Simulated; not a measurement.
# W2N3: normal modes, part 3 of 4

The task, for W2N3: relax the cell and compute the harmonic modes.

DFT PBEsol, scalar-relativistic, plane waves, PAW.

## Step 4: Relaxing cell and atoms

The input, input.yaml:

```yaml
crystal:
  lattice:
    - [2.8834794417, 0.0, 0.0]
    - [-1.4417397208, 2.4971664479, 0.0]
    - [0.0, 0.0, 15.972722573]
  atoms:
    - { symbol: W, position: [0.6666666667, 0.3333333333, 0.1588425788] }
    - { symbol: W, position: [0.3333333333, 0.6666666667, 0.8411574212] }
    - { symbol: W, position: [0.3333333333, 0.6666666667, 0.6588425788] }
    - { symbol: W, position: [0.6666666667, 0.3333333333, 0.3411574212] }
    - { symbol: "N", position: [0.6666666667, 0.3333333333, 0.9105110349] }
    - { symbol: "N", position: [0.3333333333, 0.6666666667, 0.0894889651] }
    - { symbol: "N", position: [0.3333333333, 0.6666666667, 0.4105110349] }
    - { symbol: "N", position: [0.6666666667, 0.3333333333, 0.5894889651] }
    - { symbol: "N", position: [0.6666666667, 0.3333333333, 0.75] }
    - { symbol: "N", position: [0.3333333333, 0.6666666667, 0.25] }
basis:
  ecutwfc: 420
kpoints:
  mp_grid: { grid: [12, 12, 4] }
hamiltonian:
  xc: pbesol
scf:
  occupations: { method: gaussian, width: 0.1 }
output:
  forces: true
  stress: true
  eigenvalues: true
relax:
  adjacent_minimum: "off"
  f_tol: 0.005
  max_steps: 80
  cell: { stress_tol: 0.05 }
```

Run with:

```bash
> dft run input.yaml --threads 2 --pin off --max-ram 5120MiB --backend cpu --events-out ev --progress --plain --runs-dir out
```

Output:

```text
Warning: RAYON_NUM_THREADS=2 ignored (pool sized by the plan → 2); use --threads N
Engine: dft, x86_64-unknown-linux-gnu
Pseudopotentials: kind: paw
Pseudopotential: W, paw, valence charge 14, recommended cutoff 420 eV (normal), W.paw
Pseudopotential: N, paw, valence charge 5, recommended cutoff 420 eV (normal), N.paw
Functional definition: PBEsol
  exchange = pbesol_x
  correlation = pbesol_c
Crystal: 10 atoms, lattice volume = 115.012 Å³
Basis set: ecut = 420 eV, 2237 PW (Γ), exchange–correlation on 40×40×216 points (8 copies of the dense FFT grid, shifted against one another)
Bands: 53, of which v1, the nominal top of the filled ones, is band 43 counted from 1 (42 counted from 0)
Symmetry: 24 space group operations
Space group: P63/mmc (ITA 194), of the structure as read, at distance tolerance 4.9e-5 Å
k-points: 57 of 576
Non-local potential: W, projectors of the file, l = 0: 3, l = 1: 2, l = 2: 2, l = 3: 1
Non-local potential: N, projectors of the file, l = 0: 2, l = 1: 2, l = 2: 1
PAW form: soft (Blöchl's): semilocal exchange-correlation on the pseudo side does not see the compensation charge
PAW frozen core: W, regenerated for the run's functional, and the local potential with it (the file was generated under x = pbe(κ = 0.804, μ = 0.2195149727645171), c = pbe(β = 0.06672455060314922))
PAW frozen core: N, regenerated for the run's functional, and the local potential with it (the file was generated under x = pbe(κ = 0.804, μ = 0.2195149727645171), c = pbe(β = 0.06672455060314922))
PAW one-centre angular grid: W, 590 points (default); XC on 64 Gauss nodes
PAW one-centre angular grid: N, 110 points (default); XC on 64 Gauss nodes
Initial density: superposition of atomic densities (neutral atoms: chi_scale 0, normalization atom), corrected by the library's trained network
Initial wavefunctions: pseudopotential atomic-orbital guess
Functional: x = pbesol(κ = 0.804, μ = 0.12345679012345678), c = pbesol(β = 0.046)
SCF iter   1: F=—  HF=-43299.649708 eV  |F-HF|=—  |Δ(HF+E_count)|=         —  Δρ=1.65e-2  dr2=2.87e-1  ethr=1.77e-3  ⟨swp⟩=7.2  Hψ=13122  notcnv=0  defer=16
preconditioner: auto → LDOS  [metal: Δε(μ)=0.024 eV  Ē_g=9.374 eV  σ=0.100 eV  W_gap=0.13  n_scr=30 (ndim 8)  ℏωp=25.4 eV  f_vac=0.088  D(μ)=5.31/eV (n_scr^D=56)  β→1.0]
SCF iter   2: F=—  HF=-43299.618425 eV  |F-HF|=—  |Δ(HF+E_count)|=   3.13e-2  Δρ=1.17e-2  dr2=1.72e-1  ethr=3.34e-4  ⟨swp⟩=2.4  Hψ=5576  notcnv=0  defer=109
SCF iter   3: F=—  HF=-43299.586870 eV  |F-HF|=—  |Δ(HF+E_count)|=   3.16e-2  Δρ=2.40e-3  dr2=6.04e-3  ethr=2.00e-4  ⟨swp⟩=2.0  Hψ=4888  notcnv=0  defer=109
SCF iter   4: F=—  HF=-43299.586394 eV  |F-HF|=—  |Δ(HF+E_count)|=   4.76e-4  Δρ=5.49e-4  dr2=4.31e-4  ethr=7.02e-6  ⟨swp⟩=2.0  Hψ=4430  notcnv=0  defer=109
SCF iter   5: F=—  HF=-43299.586382 eV  |F-HF|=—  |Δ(HF+E_count)|=   1.20e-5  Δρ=1.48e-4  dr2=1.59e-5  ethr=5.01e-7  ⟨swp⟩=2.0  Hψ=4323  notcnv=0  defer=109
SCF iter   6: F=—  HF=-43299.586403 eV  |F-HF|=—  |Δ(HF+E_count)|=   2.10e-5  Δρ=3.25e-5  dr2=1.81e-6  ethr=1.85e-8  ⟨swp⟩=2.0  Hψ=4485  notcnv=0  defer=101
SCF iter   7: F=-43299.586403 eV  HF=-43299.586403 eV  |F-HF|=7.06e-9  |Δ(HF+E_count)|=   8.45e-8  Δρ=6.57e-6  dr2=3.61e-8  ethr=1.16e-10  ⟨swp⟩=13.4  Hψ=17203  notcnv=0
SCF 1 converged in 7 iterations: F = -43299.586403 eV  dr2 = 3.61e-8
relax step   1: F+E_penalty+E_count = -43299.58640270 eV  Δ(F+E_penalty+E_count) = +0.000e0 eV  max|allowed force component| = 1.549e-1 eV/Å  Δτ_max = 0.0000 Å  P = +0.110 GPa  Ω = 115.012 Å³  (7 SCF iters, dr2 threshold 1.00e-7 eV, accepted)
Crystal: 10 atoms, lattice volume = 114.934 Å³
Initial density: handed on by an earlier stage of this run
Initial wavefunctions: those handed on with the density
iter 1 solved again at ethr=1.55e-6 eV; its pass at ethr=3.10e-3 eV (dr2=1.34e-3 eV) is discarded
SCF iter   1: F=—  HF=-43299.586913 eV  |F-HF|=—  |Δ(HF+E_count)|=         —  Δρ=9.87e-4  dr2=1.00e-3  ethr=1.55e-6  ⟨swp⟩=3.0  Hψ=15090  notcnv=0
preconditioner: auto → LDOS  [metal: Δε(μ)=0.018 eV  Ē_g=9.420 eV  σ=0.100 eV  W_gap=0.10  n_scr=30 (ndim 8)  ℏωp=25.5 eV  f_vac=0.085  D(μ)=5.22/eV (n_scr^D=56)  β→1.0]
SCF iter   2: F=—  HF=-43299.586762 eV  |F-HF|=—  |Δ(HF+E_count)|=   1.51e-4  Δρ=6.20e-4  dr2=6.76e-4  ethr=1.16e-6  ⟨swp⟩=3.0  Hψ=6566  notcnv=0
SCF iter   3: F=—  HF=-43299.586614 eV  |F-HF|=—  |Δ(HF+E_count)|=   1.48e-4  Δρ=1.10e-4  dr2=1.60e-5  ethr=7.86e-7  ⟨swp⟩=2.0  Hψ=4337  notcnv=0
SCF iter   4: F=—  HF=-43299.586613 eV  |F-HF|=—  |Δ(HF+E_count)|=   7.41e-7  Δρ=4.45e-5  dr2=4.36e-6  ethr=1.86e-8  ⟨swp⟩=2.2  Hψ=4871  notcnv=0
SCF iter   5: F=-43299.586612 eV  HF=-43299.586613 eV  |F-HF|=2.63e-7  |Δ(HF+E_count)|=   6.22e-7  Δρ=1.07e-5  dr2=3.28e-7  ethr=1.16e-9  ⟨swp⟩=8.0  Hψ=15344  notcnv=0
SCF 2 converged in 5 iterations: F = -43299.586612 eV  dr2 = 3.28e-7
relax step   2: F+E_penalty+E_count = -43299.58661246 eV  Δ(F+E_penalty+E_count) = -2.098e-4 eV  max|allowed force component| = 5.787e-2 eV/Å  Δτ_max = 0.0031 Å  P = -0.070 GPa  Ω = 114.934 Å³  energy of the carried Pulay correction = +2.587e-4 eV  (5 SCF iters, dr2 threshold 1.00e-6 eV, rejected (line search))
Crystal: 10 atoms, lattice volume = 114.904 Å³
iter 1 solved again at ethr=6.03e-7 eV; its pass at ethr=3.10e-3 eV (dr2=5.18e-4 eV) is discarded
SCF iter   1: F=—  HF=-43299.588332 eV  |F-HF|=—  |Δ(HF+E_count)|=         —  Δρ=4.93e-4  dr2=2.99e-4  ethr=6.03e-7  ⟨swp⟩=3.0  Hψ=14692  notcnv=0
preconditioner: auto → LDOS  [metal: Δε(μ)=0.008 eV  Ē_g=9.419 eV  σ=0.100 eV  W_gap=0.04  n_scr=30 (ndim 8)  ℏωp=25.5 eV  f_vac=0.085  D(μ)=5.27/eV (n_scr^D=56)  β→1.0]
SCF iter   2: F=—  HF=-43299.588275 eV  |F-HF|=—  |Δ(HF+E_count)|=   5.65e-5  Δρ=2.31e-4  dr2=1.13e-4  ethr=3.47e-7  ⟨swp⟩=2.9  Hψ=6239  notcnv=0
SCF iter   3: F=—  HF=-43299.588254 eV  |F-HF|=—  |Δ(HF+E_count)|=   2.12e-5  Δρ=7.76e-5  dr2=8.66e-6  ethr=1.31e-7  ⟨swp⟩=2.8  Hψ=5170  notcnv=0
SCF iter   4: F=—  HF=-43299.588262 eV  |F-HF|=—  |Δ(HF+E_count)|=   8.34e-6  Δρ=2.32e-5  dr2=1.46e-6  ethr=1.01e-8  ⟨swp⟩=2.7  Hψ=5591  notcnv=0
SCF iter   5: F=—  HF=-43299.588265 eV  |F-HF|=—  |Δ(HF+E_count)|=   2.08e-6  Δρ=6.20e-6  dr2=9.56e-8  ethr=1.70e-9  ⟨swp⟩=2.0  Hψ=3940  notcnv=0
SCF iter   6: F=—  HF=-43299.588265 eV  |F-HF|=—  |Δ(HF+E_count)|=   8.30e-9  Δρ=1.69e-6  dr2=3.12e-9  ethr=1.11e-10  ⟨swp⟩=2.3  Hψ=4923  notcnv=0
SCF iter   7: F=-43299.588265 eV  HF=-43299.588265 eV  |F-HF|=2.18e-11  |Δ(HF+E_count)|=  2.18e-11  Δρ=3.74e-7  dr2=8.21e-11  ethr=1.00e-12  ⟨swp⟩=7.2  Hψ=16710  notcnv=0
SCF 3 converged in 7 iterations: F = -43299.588265 eV  dr2 = 8.21e-11
relax step   3: F+E_penalty+E_count = -43299.58826453 eV  Δ(F+E_penalty+E_count) = -1.862e-3 eV  max|allowed force component| = 3.130e-2 eV/Å  Δτ_max = 0.0020 Å  P = +0.045 GPa  Ω = 114.904 Å³  energy of the carried Pulay correction = +3.545e-4 eV  (7 SCF iters, accepted)
Crystal: 10 atoms, lattice volume = 114.624 Å³
iter 1 solved again at ethr=7.44e-7 eV; its pass at ethr=3.10e-3 eV (dr2=6.40e-4 eV) is discarded
SCF iter   1: F=—  HF=-43299.589425 eV  |F-HF|=—  |Δ(HF+E_count)|=         —  Δρ=7.42e-4  dr2=4.43e-4  ethr=7.44e-7  ⟨swp⟩=3.3  Hψ=14650  notcnv=0
preconditioner: auto → LDOS  [metal: Δε(μ)=0.014 eV  Ē_g=9.421 eV  σ=0.100 eV  W_gap=0.08  n_scr=30 (ndim 8)  ℏωp=25.5 eV  f_vac=0.080  D(μ)=5.23/eV (n_scr^D=56)  β→1.0]
SCF iter   2: F=—  HF=-43299.589397 eV  |F-HF|=—  |Δ(HF+E_count)|=   2.85e-5  Δρ=2.20e-4  dr2=9.92e-5  ethr=5.15e-7  ⟨swp⟩=2.0  Hψ=4153  notcnv=0
SCF iter   3: F=—  HF=-43299.589381 eV  |F-HF|=—  |Δ(HF+E_count)|=   1.60e-5  Δρ=1.19e-4  dr2=1.43e-5  ethr=1.15e-7  ⟨swp⟩=2.0  Hψ=4440  notcnv=0
SCF iter   4: F=—  HF=-43299.589375 eV  |F-HF|=—  |Δ(HF+E_count)|=   5.83e-6  Δρ=2.63e-5  dr2=1.56e-6  ethr=1.66e-8  ⟨swp⟩=2.0  Hψ=4480  notcnv=0
SCF iter   5: F=—  HF=-43299.589375 eV  |F-HF|=—  |Δ(HF+E_count)|=   9.85e-8  Δρ=1.14e-5  dr2=1.66e-7  ethr=1.82e-9  ⟨swp⟩=2.0  Hψ=4275  notcnv=0
SCF iter   6: F=-43299.589375 eV  HF=-43299.589375 eV  |F-HF|=4.22e-10  |Δ(HF+E_count)|=   2.56e-8  Δρ=1.94e-6  dr2=2.66e-9  ethr=7.12e-11  ⟨swp⟩=7.4  Hψ=12818  notcnv=0
SCF 4 converged in 6 iterations: F = -43299.589375 eV  dr2 = 2.66e-9
relax step   4: F+E_penalty+E_count = -43299.58937495 eV  Δ(F+E_penalty+E_count) = -1.110e-3 eV  max|allowed force component| = 7.403e-3 eV/Å  Δτ_max = 0.0067 Å  P = +0.011 GPa  Ω = 114.624 Å³  energy of the carried Pulay correction = +1.282e-3 eV  (6 SCF iters, dr2 threshold 6.12e-8 eV, accepted)
Crystal: 10 atoms, lattice volume = 114.542 Å³
iter 1 solved again at ethr=6.36e-8 eV; its pass at ethr=3.10e-3 eV (dr2=5.47e-5 eV) is discarded
SCF iter   1: F=—  HF=-43299.589671 eV  |F-HF|=—  |Δ(HF+E_count)|=         —  Δρ=2.28e-4  dr2=4.02e-5  ethr=6.36e-8  ⟨swp⟩=3.5  Hψ=14277  notcnv=0
preconditioner: auto → LDOS  [metal: Δε(μ)=0.016 eV  Ē_g=9.419 eV  σ=0.100 eV  W_gap=0.09  n_scr=30 (ndim 8)  ℏωp=25.5 eV  f_vac=0.080  D(μ)=5.24/eV (n_scr^D=56)  β→1.0]
SCF iter   2: F=—  HF=-43299.589669 eV  |F-HF|=—  |Δ(HF+E_count)|=   2.54e-6  Δρ=5.69e-5  dr2=6.19e-6  ethr=4.67e-8  ⟨swp⟩=2.0  Hψ=4022  notcnv=0
SCF iter   3: F=—  HF=-43299.589656 eV  |F-HF|=—  |Δ(HF+E_count)|=   1.24e-5  Δρ=3.20e-5  dr2=9.38e-7  ethr=7.20e-9  ⟨swp⟩=2.0  Hψ=4440  notcnv=0
SCF iter   4: F=—  HF=-43299.589656 eV  |F-HF|=—  |Δ(HF+E_count)|=   2.47e-7  Δρ=7.58e-6  dr2=1.68e-7  ethr=1.09e-9  ⟨swp⟩=2.0  Hψ=4490  notcnv=0
SCF iter   5: F=—  HF=-43299.589656 eV  |F-HF|=—  |Δ(HF+E_count)|=   1.53e-8  Δρ=2.80e-6  dr2=8.66e-9  ethr=1.96e-10  ⟨swp⟩=2.0  Hψ=4156  notcnv=0
SCF iter   6: F=-43299.589656 eV  HF=-43299.589656 eV  |F-HF|=2.91e-11  |Δ(HF+E_count)|=   2.05e-9  Δρ=5.25e-7  dr2=1.44e-10  ethr=9.22e-12  ⟨swp⟩=6.3  Hψ=12358  notcnv=0
SCF 5 converged in 6 iterations: F = -43299.589656 eV  dr2 = 1.44e-10
relax step   5: F+E_penalty+E_count = -43299.58965598 eV  Δ(F+E_penalty+E_count) = -2.810e-4 eV  max|allowed force component| = 4.919e-4 eV/Å  Δτ_max = 0.0020 Å  P = +0.001 GPa  Ω = 114.542 Å³  energy of the carried Pulay correction = +1.552e-3 eV  (6 SCF iters, dr2 threshold 7.93e-9 eV, accepted)
Initial wavefunctions: pseudopotential atomic-orbital guess (no wavefunctions were taken with the density)
iter 1 solved again at ethr=1.61e-7 eV; its pass at ethr=3.10e-3 eV (dr2=1.39e-4 eV) is discarded
SCF iter   1: F=—  HF=-43299.587990 eV  |F-HF|=—  |Δ(HF+E_count)|=         —  Δρ=3.62e-5  dr2=2.21e-7  ethr=1.61e-7  ⟨swp⟩=4.7  Hψ=22352  notcnv=0
preconditioner: auto → LDOS  [metal: Δε(μ)=0.017 eV  Ē_g=9.419 eV  σ=0.100 eV  W_gap=0.09  n_scr=30 (ndim 8)  ℏωp=25.5 eV  f_vac=0.080  D(μ)=5.24/eV (n_scr^D=56)  β→1.0]
SCF iter   2: F=—  HF=-43299.587983 eV  |F-HF|=—  |Δ(HF+E_count)|=   7.58e-6  Δρ=1.15e-5  dr2=1.25e-7  ethr=2.57e-10  ⟨swp⟩=3.4  Hψ=6832  notcnv=0
SCF iter   3: F=—  HF=-43299.587983 eV  |F-HF|=—  |Δ(HF+E_count)|=   2.73e-8  Δρ=3.37e-6  dr2=1.21e-8  ethr=1.46e-10  ⟨swp⟩=2.0  Hψ=4549  notcnv=0
SCF iter   4: F=—  HF=-43299.587983 eV  |F-HF|=—  |Δ(HF+E_count)|=   1.76e-9  Δρ=7.93e-7  dr2=4.69e-10  ethr=1.41e-11  ⟨swp⟩=2.0  Hψ=4539  notcnv=0
SCF iter   5: F=-43299.587983 eV  HF=-43299.587983 eV  |F-HF|=5.09e-11  |Δ(HF+E_count)|=  2.91e-11  Δρ=2.16e-7  dr2=7.93e-11  ethr=1.00e-12  ⟨swp⟩=9.7  Hψ=14077  notcnv=0
SCF 6 converged in 5 iterations: F = -43299.587983 eV  dr2 = 7.93e-11
relax step   6: F+E_penalty+E_count = -43299.58798277 eV  Δ(F+E_penalty+E_count) = +1.673e-3 eV  max|allowed force component| = 5.046e-4 eV/Å  Δτ_max = 0.0000 Å  P = -0.019 GPa  Ω = 114.542 Å³  stress off target by 1.87e-2 GPa  SCF on the basis re-selected at this cell (its energy is not comparable with the rows above)  (5 SCF iters)
basis re-selected at this cell: Δ(F+E_penalty+E_count) = +1.673e-3 eV, ΔP = -0.019 GPa vs the last step (what re-selecting the basis moved, of the pressure what is left beyond the Pulay correction that the steps carried, after the strain that the cell walked since its last selection, with what the two solves' SCF thresholds leave and, on support functions, any second-order correction that the steps lacked; it is no measure of the basis error at this ecutwfc). This SCF's stress stands 1.87e-2 GPa from its target on what of the cell is left free (relax.cell.stress_tol is 5.00e-2 GPa) and its largest allowed force component is 5.05e-4 eV/Å (relax.f_tol is 5.00e-3 eV/Å): within both
SCF converged after 5 iterations
Free energy (F): -43299.587983 eV
Harris-Foulkes:  -43299.587983 eV  (|F-HF|=5.09e-11)
Internal energy: -43299.561788 eV  (E = F + TS)
E sigma→0 (E₀):  -43299.574886 eV
Entropy (-TS):   -0.026194 eV (-2.619 meV/atom)
Fermi energy:    15.025392 eV
--- Per-component energies (eV) ---
  E_band       = -607.008547
  E_kinetic    = 2583.021640
  E_local      = -6517.210542  (includes V_loc(G=0)·N_el)
  E_nonlocal   = 283.569605
  E_hartree    = 2536.702088
  E_xc         = -1417.751591
  E_vxc        = -1409.895437  (∫ρ·V_xc dr)
  E_paw        = -34475.917635  (= ΣΔE_a)
  E_vpaw       = -619.898565  (= ΣTr[D̂ρ^β])
  E_aug_tail   = 0.000219  (compensation charges beyond the density's cutoff)
  E_ewald      = -6293.031335
  E_core_change = 1.055762  (= ΣΔE_core)
  E_smearing   = -0.026194  (= −TS)
  E_closure    = -0.000000  (closes the sum)
  Σ components = -43299.587983   (vs F -43299.587983, Δ=0.00e0)
--- Forces (eV/Å), atoms counted from 1 ---
  atom   1  W     -0.00000000    -0.00000000     0.00000994
  atom   2  W     -0.00000000     0.00000000    -0.00000994
  atom   3  W      0.00000000     0.00000000     0.00000994
  atom   4  W     -0.00000000    -0.00000000    -0.00000994
  atom   5  N     -0.00000000     0.00000000     0.00050457
  atom   6  N      0.00000000    -0.00000000    -0.00050457
  atom   7  N      0.00000000    -0.00000000     0.00050457
  atom   8  N     -0.00000000     0.00000000    -0.00050457
  atom   9  N     -0.00000000     0.00000000     0.00000000
  atom  10  N      0.00000000    -0.00000000     0.00000000
  max |Σ_I F_I| component: 6.48e-17 eV/Å
--- Stress (GPa, compression-positive) ---
       -0.018438      -0.000000       0.000000
        0.000000      -0.018438       0.000000
        0.000000       0.000000      -0.018668
  P = ⅓ Tr σ = -0.0185 GPa (-0.185 kbar)
--- Band table (eV; the first three rows and the last of 57) ---
  k-point 0: bands = ["-59.7970", "-59.7970", "-59.7811", "-59.7811", "-24.3648", "-24.3644", "-24.0402", "-24.0399", "-23.6900", "-23.6900", "-23.6900", "-23.6900", "-23.6631", "-23.6631", "-23.6631", "-23.6631", "-2.8007", "-2.7773", "-0.5633", "-0.4222", "0.7525", "0.9153", "7.0238", "7.4302", "8.6398", "9.2484", "9.8678", "9.8678", "9.8709", "9.8709", "10.6427", "10.6427", "10.6560", "10.6560", "11.4599", "11.4599", "11.4752", "11.4752", "12.3129", "12.9366", "15.4202", "15.4575", "15.4575", "15.4774", "15.4774", "16.4690", "17.0280", "17.8054", "17.9865", "17.9865", "17.9902", "17.9902", "18.3444"]
  k-point 1: bands = ["-59.7970", "-59.7970", "-59.7811", "-59.7811", "-24.3647", "-24.3645", "-24.0402", "-24.0399", "-23.6900", "-23.6900", "-23.6900", "-23.6900", "-23.6631", "-23.6631", "-23.6631", "-23.6631", "-2.7973", "-2.7807", "-0.5443", "-0.4448", "0.7782", "0.8931", "7.0713", "7.3529", "8.7426", "9.1662", "9.8683", "9.8683", "9.8704", "9.8704", "10.6446", "10.6446", "10.6540", "10.6540", "11.4621", "11.4621", "11.4729", "11.4729", "12.3996", "12.8371", "15.4604", "15.4604", "15.4745", "15.4745", "15.5479", "16.2382", "17.2229", "17.7213", "17.9871", "17.9871", "17.9897", "17.9897", "18.3667"]
  k-point 2: bands = ["-59.7970", "-59.7970", "-59.7811", "-59.7811", "-24.3646", "-24.3646", "-24.0400", "-24.0400", "-23.6900", "-23.6900", "-23.6900", "-23.6900", "-23.6631", "-23.6631", "-23.6631", "-23.6631", "-2.7890", "-2.7890", "-0.4963", "-0.4963", "0.8374", "0.8374", "7.1986", "7.1986", "8.9634", "8.9634", "9.8695", "9.8695", "9.8695", "9.8695", "10.6493", "10.6493", "10.6493", "10.6493", "11.4675", "11.4675", "11.4675", "11.4675", "12.6125", "12.6125", "15.4674", "15.4674", "15.4674", "15.4674", "15.8628", "15.8628", "17.5065", "17.5065", "17.9884", "17.9884", "17.9884", "17.9884", "18.4041"]
  k-point 56: bands = ["-59.7212", "-59.7212", "-59.7061", "-59.7061", "-24.3996", "-24.3996", "-24.3500", "-24.3500", "-24.2839", "-24.2839", "-24.2422", "-24.2422", "-24.1438", "-24.1438", "-23.8628", "-23.8628", "-0.7128", "-0.7128", "0.9265", "0.9265", "0.9396", "0.9396", "6.7679", "6.7679", "7.9558", "7.9558", "8.0874", "8.0874", "9.2695", "9.2695", "10.1282", "10.1282", "11.4551", "11.4551", "12.3294", "12.3294", "12.4663", "12.4663", "13.1953", "13.1953", "13.2488", "13.2488", "14.3636", "14.3636", "16.0730", "16.0730", "17.3097", "17.3097", "18.0252", "18.0252", "19.0529", "19.0529", "20.6398"]
--- Relaxed structure (5 steps of the walk, 4 accepted, 1 SCFs on fresh bases) ---
  F+E_penalty+E_count = -43299.58798277 eV   max|allowed force component| = 5.046e-4 eV/Å   (the final SCF, on the basis selected at the relaxed cell)
  cell:  # Å, volume = 114.5419 Å³
    - [2.884661487135643, -2.887944310541884e-11, 0.0]
    - [-1.4423307435428112, 2.4981901291925044, 0.0]
    - [0.0, 0.0, 15.894395221140982]
  atoms:
    - { symbol: W, position: [0.6666666666666665, 0.33333333333333337, 0.15870984928338586] }
    - { symbol: W, position: [0.3333333333333333, 0.6666666666666666, 0.8412901507166142] }
    - { symbol: W, position: [0.3333333333333333, 0.6666666666666666, 0.6587098492833859] }
    - { symbol: W, position: [0.6666666666666665, 0.33333333333333337, 0.34129015071661417] }
    - { symbol: N, position: [0.6666666666666665, 0.33333333333333337, 0.9111815275237329] }
    - { symbol: N, position: [0.3333333333333333, 0.6666666666666666, 0.08881847247626701] }
    - { symbol: N, position: [0.3333333333333333, 0.6666666666666666, 0.411181527523733] }
    - { symbol: N, position: [0.6666666666666665, 0.33333333333333337, 0.5888184724762671] }
    - { symbol: N, position: [0.6666666666666665, 0.33333333333333337, 0.75] }
    - { symbol: N, position: [0.3333333333333333, 0.6666666666666666, 0.25] }
```

Wall time 72 s (2 threads of Intel Xeon Platinum 8488C (Sapphire Rapids), shared host); peak memory 0.61 GiB.

Step by step:

| step | E - E(step 1) (eV/cell) | largest force component (eV/Å) | pressure (GPa) | volume (Å³) |
| --- | --- | --- | --- | --- |
| 1 | 0.0000 | 0.1549 | 0.11 | 115.01 |
| 2 | -0.0002 | 0.0579 | -0.07 | 114.93 |
| 3 | -0.0019 | 0.0313 | 0.05 | 114.90 |
| 4 | -0.0030 | 0.0074 | 0.01 | 114.62 |
| 5 | -0.0033 | 0.0005 | 0.00 | 114.54 |
| 6 | -0.0016 | 0.0005 | -0.02 | 114.54 |

Step 1 is the start. Step 6 repeats the geometry before it on a plane-wave basis chosen anew for that cell, so its energy need not be comparable with the rows above. Step 2 was tried and not accepted.

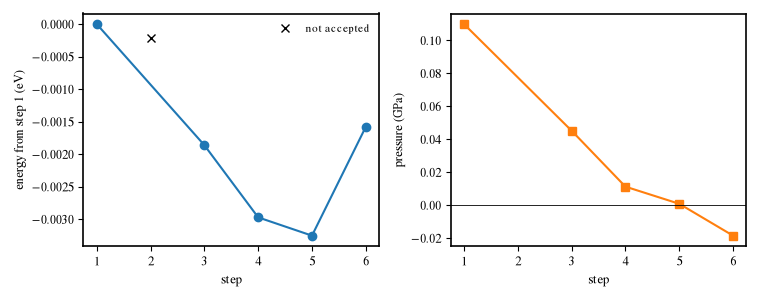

Energy and pressure along the relaxation.

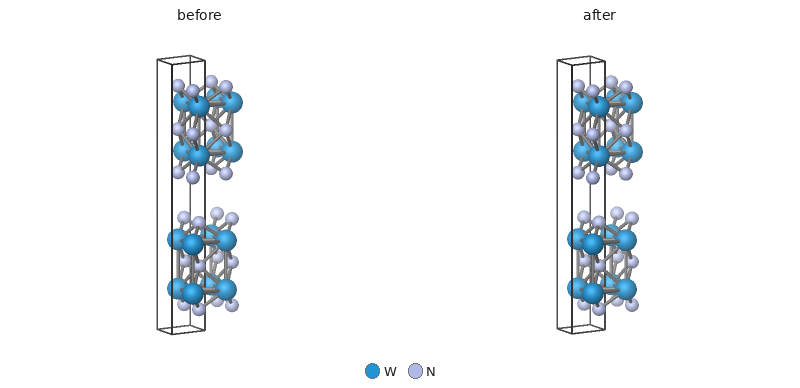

The structure before (left) and after (right) the relaxation, drawn at the same scale. The change is too small to see at this scale.

|  | before | after | change |
| --- | --- | --- | --- |
| a (Å) | 2.883 | 2.885 | 0.0 % |
| b (Å) | 2.883 | 2.885 | 0.0 % |
| c (Å) | 15.973 | 15.894 | -0.5 % |
| volume (Å³/atom) | 11.50 | 11.45 | -0.4 % |
| shortest distance (Å) | 2.000 | 2.002 | +0.1 % |
| space group (0.01 Å) | P6_3/mmc | P6_3/mmc | same |

Forces and stress were held to the start's 24 operations: a distortion of lower symmetry was not tested.

[end of part 3 of 4]
